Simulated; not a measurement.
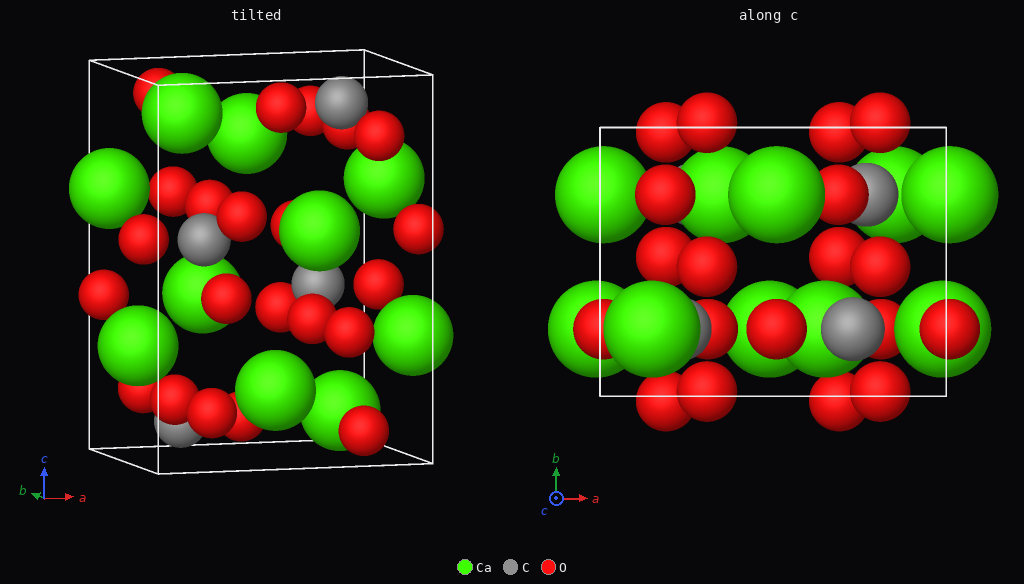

View slightly off an axis and along the c axis, drawn as a spheres-only model. Thin lines show the conventional unit cell, with boundary atoms drawn in all their periodic places.

Q: What composition does the cell have?

A: Ca$_{2}$CO$_{4}$. The cell holds 8 Ca, 4 C, 16 O, counting shared atoms by their share.

Q: Give the crystal system and centring.

A: Primitive orthorhombic.

Origin of the cell: a structure as deposited in the Crystallography Open Database. Earlier steps of the study may have refined or changed the cell and positions. It was run through an electronic-structure code as a DFT input.

At this level of theory the cell isn't at rest (compressed, at 19 GPa), so its distances can differ from those at equilibrium, the more so the softer the solid.

Timing: the run behind this (28 atoms in its input) took 69 s of wall time on 2 threads of Arm Neoverse V1, with a peak memory of 1.4 GiB. The host was shared, so the time is rough. The program was a development build.
